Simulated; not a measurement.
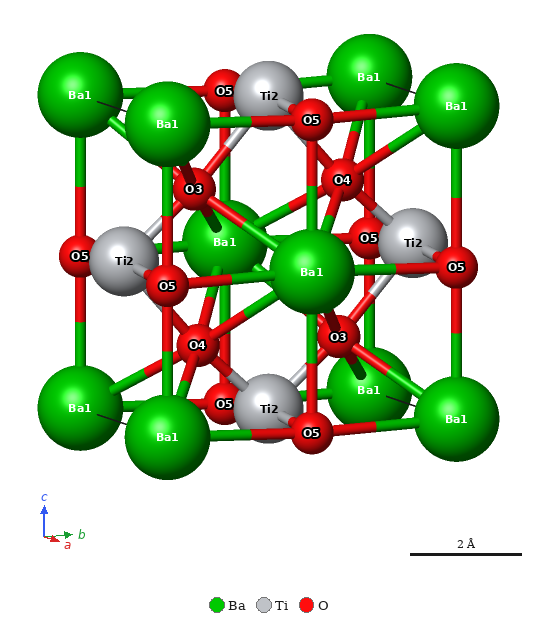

Figure 1. The structure as given in the input (ball-and-stick view of the cell 2 times as large as that of the calculation, set on its symmetry axes, seen slightly off an axis; atoms are numbered from 1 in the order of the input). An atom can appear more than once, as a periodic image.

# Single-point calculation, with input and output: BaTiO₃

- system: BaTiO₃ (Amm2, 5 atoms in the cell)
- method: DFT PBE, scalar-relativistic, plane waves, PAW, no spin polarisation

The structure derives from a Materials Project entry. Figures and captions count atoms from 1; the log counts them from 0 in places.

### Output
```
Engine: dft, aarch64-unknown-linux-gnu
Pseudopotentials: kind: paw
Pseudopotential: Ba, paw, valence charge 10, recommended cutoff 420 eV (normal), Ba.paw
Pseudopotential: Ti, paw, valence charge 12, recommended cutoff 420 eV (normal), Ti.paw
Pseudopotential: O, paw, valence charge 6, recommended cutoff 420 eV (normal), O.paw
Functional definition: PBE
  parameter kappa = 0.804
  parameter beta = 0.06672455060314922
  exchange = pbe_x(kappa = kappa, mu = beta*pi^2/3)
  correlation = pbe_c(beta = beta)
Crystal: 5 atoms, lattice volume = 65.573 Å³
Basis set: ecut = 420 eV, 1301 PW (Γ), exchange–correlation on 54×60×60 points (8 copies of the dense FFT grid, shifted against one another)
Bands: 25, of which v1, the nominal top of the filled ones, is band 20 counted from 1 (19 counted from 0)
Symmetry: 4 space group operations
Space group: Amm2 (ITA 38), of the structure as read, at distance tolerance 4.0e-5 Å
k-points: 21 of 64 (time reversal used)
Non-local potential: Ba, projectors of the file, l = 0: 3, l = 1: 2, l = 2: 2, l = 3: 2
Non-local potential: Ti, projectors of the file, l = 0: 3, l = 1: 2, l = 2: 3, l = 3: 1
Non-local potential: O, projectors of the file, l = 0: 2, l = 1: 2, l = 2: 1
PAW form: soft (Blöchl's): semilocal exchange-correlation on the pseudo side does not see the compensation charge
PAW one-centre angular grid: Ba, 194 points (default); XC on 64 Gauss nodes
PAW one-centre angular grid: Ti, 590 points (default); XC on 64 Gauss nodes
PAW one-centre angular grid: O, 110 points (default); XC on 64 Gauss nodes
Initial density: superposition of atomic densities (neutral atoms: chi_scale 0, normalization atom), corrected by the library's trained network
Initial wavefunctions: pseudopotential atomic-orbital guess
Functional: x = pbe(κ = 0.804, μ = 0.2195149727645171), c = pbe(β = 0.06672455060314922)
SCF iter   1: F=—  HF=-10159.615401 eV  |F-HF|=—  |Δ(HF+E_count)|=         —  Δρ=1.47e-3  dr2=9.10e-4  ethr=1.77e-3  ⟨swp⟩=5.9  Hψ=2555  notcnv=0
preconditioner: auto → Resta (q_TF=auto, 2.513 Å⁻¹)  ε∞=5.7  [insulator: Δε(μ)=2.181 eV  Ē_g=11.992 eV  σ=0.100 eV  W_gap=1.00  n_scr=18 (ndim 8)  ℏωp=25.9 eV  f_vac=0.000  D(μ)=0.00/eV (n_scr^D=0)  ε∞_Penn≈5.7]
SCF iter   2: F=—  HF=-10159.615777 eV  |F-HF|=—  |Δ(HF+E_count)|=   3.76e-4  Δρ=7.11e-4  dr2=2.14e-4  ethr=2.28e-6  ⟨swp⟩=2.0  Hψ=1052  notcnv=0
SCF iter   3: F=—  HF=-10159.615963 eV  |F-HF|=—  |Δ(HF+E_count)|=   1.86e-4  Δρ=1.21e-4  dr2=1.41e-5  ethr=5.35e-7  ⟨swp⟩=2.9  Hψ=831  notcnv=0
SCF iter   4: F=—  HF=-10159.615918 eV  |F-HF|=—  |Δ(HF+E_count)|=   4.49e-5  Δρ=4.61e-5  dr2=1.81e-6  ethr=3.53e-8  ⟨swp⟩=2.0  Hψ=886  notcnv=0
iter 5 did not close the SCF: its close was put off for the readings that it lacked (scf_convergence_deferred on its scf_iter line)
SCF iter   5: F=-10159.615918 eV  HF=-10159.615918 eV  |F-HF|=3.26e-8  |Δ(HF+E_count)|=   2.00e-9  Δρ=1.38e-5  dr2=9.76e-8  ethr=4.53e-9  ⟨swp⟩=2.9  Hψ=937  notcnv=0
SCF iter   6: F=-10159.615918 eV  HF=-10159.615918 eV  |F-HF|=5.46e-12  |Δ(HF+E_count)|=   1.08e-8  Δρ=4.54e-6  dr2=9.04e-9  ethr=2.44e-10  ⟨swp⟩=7.5  Hψ=2599  notcnv=0
SCF 1 converged in 6 iterations: F = -10159.615918 eV  dr2 = 9.04e-9
  greatest PAW one-centre occupation: 0.999 electrons in one spin orbital (limit 2), on the Ti atom at site 1 (counted from 0), in its partial waves of l = 0
SCF converged after 6 iterations
Free energy (F): -10159.615918 eV
Harris-Foulkes:  -10159.615918 eV  (|F-HF|=5.46e-12)
Internal energy: -10159.615918 eV  (E = F + TS)
E sigma→0 (E₀):  -10159.615918 eV
Fermi energy:    11.093433 eV
--- Per-component energies (eV) ---
  E_band       = -151.907573
  E_kinetic    = 969.595010
  E_local      = -2144.838998  (includes V_loc(G=0)·N_el)
  E_nonlocal   = 203.762213
  E_hartree    = 837.293389
  E_xc         = -491.220090
  E_vxc        = -545.778247  (∫ρ·V_xc dr)
  E_paw        = -6744.696195  (= ΣΔE_a)
  E_vpaw       = -309.245027  (= ΣTr[D̂ρ^β])
  E_aug_tail   = 0.007388  (compensation charges beyond the density's cutoff)
  E_ewald      = -2789.518635
  E_smearing   = -0.000000  (= −TS)
  E_closure    = 0.000000  (closes the sum)
  Σ components = -10159.615918   (vs F -10159.615918, Δ=0.00e0)
--- Forces (eV/Å), atoms counted from 1 ---
  atom   1  Ba    -0.00000000     0.00000000     0.04619425
  atom   2  Ti    -0.00000000     0.00000000     0.19284515
  atom   3  O     -0.00000000     0.00488952    -0.08028516
  atom   4  O     -0.00000000    -0.00488952    -0.08028516
  atom   5  O     -0.00000000     0.00000000    -0.07849463
  max |Σ_I F_I| component: 2.55e-5 eV/Å
--- Stress (GPa, compression-positive) ---
        1.288197       0.000000       0.000000
        0.000000       1.429239      -0.000000
        0.000000      -0.000000       1.447474
  P = ⅓ Tr σ = 1.3883 GPa (13.883 kbar)
--- Band table (eV; the first three rows and the last of 21) ---
  k-point 0: bands = ["-46.3618", "-22.6333", "-22.6317", "-22.5794", "-14.7446", "-6.7929", "-6.1570", "-6.1008", "0.0615", "0.0623", "0.0988", "7.7327", "7.7434", "7.7782", "8.6185", "8.6778", "8.8738", "9.5079", "9.5313", "9.6082", "12.1925", "12.3911", "12.4601", "14.2969", "14.3530"]
  k-point 1: bands = ["-46.3614", "-22.6546", "-22.6316", "-22.5785", "-14.6939", "-6.8499", "-6.1109", "-6.0655", "0.1310", "0.1717", "0.2612", "6.9071", "7.5771", "7.6117", "8.1551", "8.3242", "8.5536", "8.8051", "9.2816", "9.4249", "12.3285", "13.0285", "13.0350", "14.3061", "15.3689"]
  k-point 2: bands = ["-46.3611", "-22.6764", "-22.6307", "-22.5776", "-14.6419", "-6.9824", "-6.0850", "-5.9133", "0.2035", "0.2480", "0.4571", "6.1451", "7.3382", "7.3531", "7.8440", "8.1486", "8.2087", "8.3481", "9.0904", "9.2462", "12.3854", "13.6790", "13.7004", "14.2870", "16.0105"]
  k-point 20: bands = ["-46.3594", "-22.6717", "-22.6698", "-22.6283", "-14.5064", "-5.9783", "-5.9666", "-5.8545", "-0.6483", "-0.5655", "-0.5557", "5.6844", "6.3607", "6.3762", "7.5873", "7.6255", "7.6485", "9.8215", "9.9760", "9.9943", "14.2213", "14.2575", "14.3582", "16.4792", "16.6392"]
```

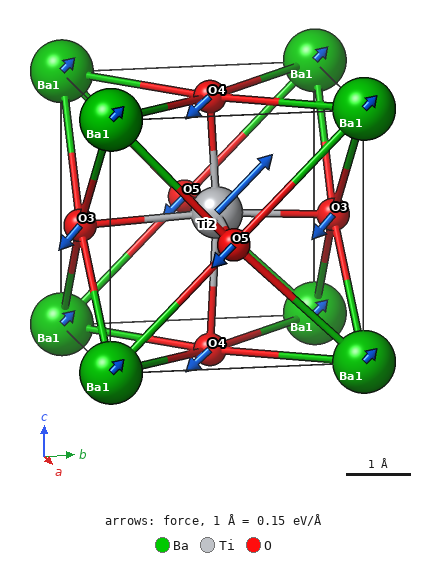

Figure 2. Forces on the atoms as blue arrows (ball-and-stick view of the cell of the calculation, seen slightly off an axis; atoms are numbered from 1 in the order of the input). The largest act on Ti2 (0.19 eV/Å); all 3 O atoms (0.08 eV/Å). The geometry is not a stationary point of this energy.

This output came from the following input.

### Input file
```yaml
crystal:
  lattice:
    - [3.98333387, 0.0, 0.0]
    - [0.0, 2.8625951084, 2.875339531]
    - [0.0, -2.8625951084, 2.875339531]
  atoms:
    - { symbol: Ba, position: [0.0, 0.00341385, 0.00341385] }
    - { symbol: Ti, position: [0.5, 0.51850382, 0.51850382] }
    - { symbol: O, position: [0.5, 0.97842567, 0.4913519] }
    - { symbol: O, position: [0.5, 0.4913519, 0.97842567] }
    - { symbol: O, position: [0.0, 0.48820476, 0.48820476] }
basis:
  ecutwfc: 420
kpoints:
  mp_grid: { grid: [4, 4, 4] }
hamiltonian:
  xc: pbe
scf:
  occupations: { method: gaussian, width: 0.1 }
output:
  forces: true
  stress: true
  eigenvalues: true
```

Run as:
```bash
dft run input.yaml --threads 8 --pin off --max-ram 16384MiB --backend cpu --events-out ev --progress --plain --runs-dir out
```

### Key numbers

| quantity | value |
| --- | --- |
| outcome | converged |
| space group (tolerance 0.01 Å) | Amm2 (38) |
| electrons treated | 40 |
| free energy | −10159.6159 eV |
| Fermi energy | 11.093 eV |
| gap on the k-point mesh | 2.20 eV |
| pressure | 1.39 GPa |
| largest force (length of the vector) | 0.193 eV/Å |
| hardware | 8 threads of Arm Neoverse N1, 24 GiB of memory available, shared host |
| wall time | 1.1 s (CPU time 6.7 s) |
| peak memory | 0.38 GiB |
